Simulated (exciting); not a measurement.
# SrClF: the Cl K edge from the Bethe–Salpeter equation, part 3 of 3

Wanted: the near-edge spectrum and the bound core excitons at the Cl K edge of SrClF.

exciting sodium; X-ray absorption, core-level Bethe-Salpeter equation, exchange and statically screened direct term, Tamm-Dancoff, all-electron LAPW+lo LDA.

So far. Step 5 (Independent particles): Maxima (height): 3.9 eV (0.41), 5.7 eV (0.28), 7.8 eV (0.23), 10.6 eV (0.26) and 14.8 eV (0.25); 1 lower ones aren't listed. The spectrum differs from the singlet run by 85 % r.m.s. Moving the earlier curve by +3.1 eV leaves 45 %. The highest maximum lies at 3.9 eV (0.41), against 0.1 eV (1.00). Step 6 (Exchange alone): Maxima (height): 3.9 eV (0.41), 5.7 eV (0.28), 7.8 eV (0.23), 10.6 eV (0.26) and 14.8 eV (0.25); 1 lower ones aren't listed.

**8. Coarser mesh**

Changed against the first singlet run: k mesh from 3×3×2 to 2×2×1.

Contents of input.xml:

```
<input>
  <title>SrClF</title>
  <structure speciespath="." autormt="false" epslat="1.0e-5">
    <crystal>
      <basevect>7.7968210162 0.0000000000 0.0000000000</basevect>
      <basevect>0.0000000000 7.7968210162 0.0000000000</basevect>
      <basevect>0.0000000000 0.0000000000 13.1485254001</basevect>
    </crystal>
    <species speciesfile="Sr.xml" rmt="2.464">
      <atom coord="0.0000000000 0.5000000000 0.7985000000"/>
      <atom coord="0.5000000000 0.0000000000 0.2015000000"/>
    </species>
    <species speciesfile="Cl.xml" rmt="2.300">
      <atom coord="0.0000000000 0.5000000000 0.3571000000"/>
      <atom coord="0.5000000000 0.0000000000 0.6429000000"/>
    </species>
    <species speciesfile="F.xml" rmt="2.108">
      <atom coord="0.5000000000 0.5000000000 0.0000000000"/>
      <atom coord="0.0000000000 0.0000000000 0.0000000000"/>
    </species>
  </structure>
  <groundstate do="skip" xctype="LDA_PW" ngridk="4 4 2" rgkmax="7" gmaxvr="14" nempty="8" swidth="0.001" maxscl="100" epsengy="1e-5"/>
  <xs xstype="BSE" ngridk="2 2 1" ngridq="2 2 1" vkloff="0.097 0.273 0.493" rgkmax="7" nempty="54" gqmax="3" lmaxapwwf="5" lmaxemat="2" broad="0.01654" tevout="true">
    <energywindow intv="100.174 101.791" points="439"/>
    <screening screentype="full" nempty="83"/>
    <BSE xas="true" xasspecies="2" xasatom="1" xasedge="K" bsetype="singlet" nstlxas="1 50"/>
    <qpointset>
      <qpoint>0 0 0</qpoint>
    </qpointset>
    <plan>
      <doonly task="xsgeneigvec"/>
      <doonly task="writepmatxs"/>
      <doonly task="scrgeneigvec"/>
      <doonly task="scrwritepmat"/>
      <doonly task="screen"/>
      <doonly task="scrcoulint"/>
      <doonly task="exccoulint"/>
    </plan>
  </xs>
</input>
```

Contents of input.xml for the last start (plan only):

```
  <plan>
    <doonly task="bse"/>
  </plan>
```

On the command line:

```sh
$ OMP_NUM_THREADS=1 mpirun -n 4 exciting
$ OMP_NUM_THREADS=4 exciting
```

Numbers of over 12 decimals in the logs are rounded to 6 here.

What it wrote:

```text
| EXCITING SODIUM started for task xsgeneigvec ( 301)                          =
One-shot GS runs for BSE calculations
One-shot GS runs for k+qmt/2 grids
Info(xsgeneigvec): Generating eigenvectors for Q-point      1
Info(xsgeneigvec): Generation of eigenvectors finished
| EXCITING SODIUM started for task writepmatxs ( 320)                          =
Info(writepmatxs): Momentum matrix elements finished
| EXCITING SODIUM started for task scrgeneigvec ( 401)                         =
One-shot GS runs for BSE calculations
One-shot GS runs for k+qmt/2 grids
[...]
Info(setup_bse_block): Setting up RR part of hamiltonian
Info(setup_bse_block): Singlet spin state
Info(bse): Diagonalizing RR Hamiltonian (TDA)
Info(bse): Invoking Lapack routine ZHEEVR
       400 eigen solutions found in the interval:
         i1=       1 i2=     400
Info(bse): Writing excition energies and oscillator strengths to text file.
Info(makespectrum_dist): Making spectrum using formula for coupling with time reversed AR basis.
Info(makespectrum_dist): Using formalism for vanishing momentum transfer.
Info(writederived): Writing quantities derived from the macroscopic dielectric function.
Info(bselauncher): Spectrum finished for iqmt=  1
Info(bselauncher): All done for BSE type singlet
```

Wall time 2.4 min (4 MPI ranks of Arm Neoverse V1, shared host).

Wall time by task: xsgeneigvec 4.6 s, writepmatxs 4.4 s, scrgeneigvec 3.1 s, scrwritepmat 4.1 s, screen 17 s, scrcoulint 15 s, exccoulint 94 s, bse 0.9 s.

These settings are cheaper. The spectrum differs from the singlet run by 16 % r.m.s. The highest maximum lies at 0.1 eV (1.15), against 0.1 eV (1.00). The first bright state moves from -0.27 to -0.98 eV. The lowest bare transition of this run lies at 1.06 eV, against 0.37. A coarse mesh samples few band energies, and it inflates the long-range part of the attraction.

| E (eV) | first run | this run |
| --- | --- | --- |
| -4.0 | 0.02 | 0.02 |
| -3.0 | 0.03 | 0.04 |
| -2.0 | 0.07 | 0.08 |
| -1.0 | 0.21 | 0.27 |
| 0.0 | 0.96 | 1.11 |
| 1.0 | 0.59 | 0.55 |
| 2.0 | 0.32 | 0.29 |
| 3.0 | 0.24 | 0.19 |
| 4.0 | 0.20 | 0.14 |
| 5.0 | 0.18 | 0.12 |
| 6.0 | 0.14 | 0.16 |
| 7.0 | 0.15 | 0.14 |
| 8.0 | 0.14 | 0.15 |
| 9.0 | 0.18 | 0.18 |
| 10.0 | 0.12 | 0.11 |
| 11.0 | 0.12 | 0.12 |
| 12.0 | 0.16 | 0.15 |
| 13.0 | 0.17 | 0.19 |
| 14.0 | 0.14 | 0.20 |
| 15.0 | 0.11 | 0.20 |
| 16.0 | 0.14 | 0.17 |
| 17.0 | 0.12 | 0.12 |
| 18.0 | 0.11 | 0.12 |
| 19.0 | 0.12 | 0.14 |

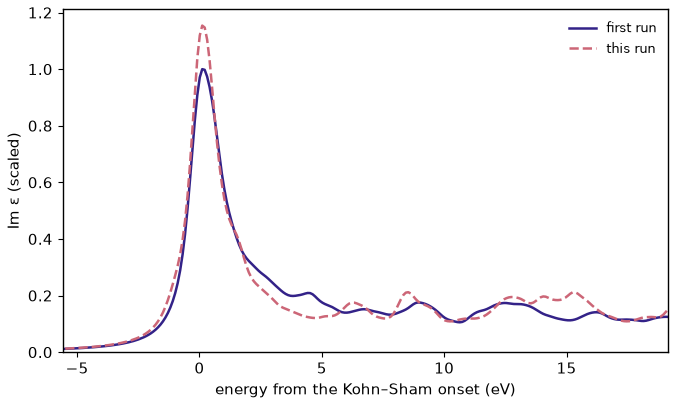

This run beside the first singlet run.

**9. From independent particles to the full kernel**

| level | curve passes 0.15 (eV) | highest maximum (eV) | its height |
| --- | --- | --- | --- |
| IP | 1.6 | 3.9 | 0.41 |
| RPA | 1.6 | 3.9 | 0.41 |
| singlet | -1.2 | 0.1 | 1.00 |

| E (eV) | IP | RPA | singlet |
| --- | --- | --- | --- |
| -4.0 | 0.01 | 0.01 | 0.02 |
| -3.0 | 0.01 | 0.01 | 0.03 |
| -2.0 | 0.01 | 0.01 | 0.07 |
| -1.0 | 0.02 | 0.02 | 0.21 |
| 0.0 | 0.03 | 0.03 | 0.96 |
| 1.0 | 0.08 | 0.08 | 0.59 |
| 2.0 | 0.23 | 0.23 | 0.32 |
| 3.0 | 0.40 | 0.40 | 0.24 |
| 4.0 | 0.41 | 0.41 | 0.20 |
| 5.0 | 0.30 | 0.30 | 0.18 |
| 6.0 | 0.27 | 0.27 | 0.14 |
| 7.0 | 0.21 | 0.21 | 0.15 |
| 8.0 | 0.22 | 0.22 | 0.14 |
| 9.0 | 0.14 | 0.14 | 0.18 |
| 10.0 | 0.19 | 0.19 | 0.12 |
| 11.0 | 0.24 | 0.24 | 0.12 |
| 12.0 | 0.12 | 0.12 | 0.16 |
| 13.0 | 0.15 | 0.15 | 0.17 |
| 14.0 | 0.19 | 0.19 | 0.14 |
| 15.0 | 0.24 | 0.24 | 0.11 |
| 16.0 | 0.18 | 0.18 | 0.14 |
| 17.0 | 0.16 | 0.16 | 0.12 |
| 18.0 | 0.19 | 0.19 | 0.11 |
| 19.0 | 0.18 | 0.18 | 0.12 |

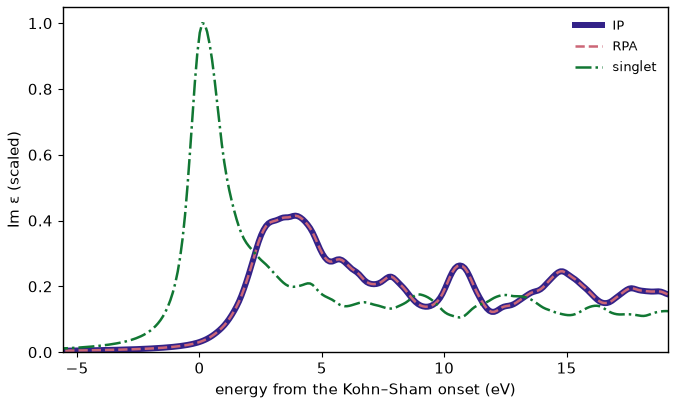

The spectrum at each level.

**10. Summary of results**

| Item | Value |
| --- | --- |
| absorber and edge | Cl K, atom 3 |
| surroundings | 1 Sr at 3.07 Å, 4 Sr at 3.11 Å, 4 F at 3.23 Å and 4 Cl at 3.53 Å (13-fold, site symmetry 4mm) |
| first bright state | -0.27 eV from the Kohn–Sham onset, on this mesh |
| highest maximum | 0.1 eV |
| cost of the BSE run | 12 min on 4 MPI ranks of Arm Neoverse V1, shared host; the last task ran on as many threads |

In words: Is a core exciton bound? Undecided on this mesh: the first bright state (over 5 % of the brightest) lies at -0.27 eV from the Kohn–Sham onset and at -0.64 eV from the lowest bare transition of its own mesh; weaker or dark states reach down to -1.32 eV. Exchange alone changes the independent-particle spectrum by 0.1 % r.m.s. With 18 k points the binding energies are rough, and fine structure above the first lines is partly noise of the mesh. Exchange and the short-range direct term aren't converged in the kernel cutoff. The zero comes from the unshifted 4×4×2 ground-state mesh; it is exact only where the band minimum lies on that mesh. The Kohn–Sham onset, 2738 eV, is no photon energy: the scale needs a rigid shift. Bands and screening come from semilocal DFT, whose small gap overscreens. Vibrations and energy-dependent lifetimes are left out. The structure is a published determination, not relaxed.

[Banner, clock and machine lines of the logs are left out without a mark of their own.]

[Logs are printed without paths, hosts, clocks, repeated set-up lines and the standing remarks that a program may print on its own settings, such as how far it seeks lower states.]

[Hosts, paths, dates, database ids (printed as entryN), source tags and the programs' standing remarks are cut or masked in the printed files.]
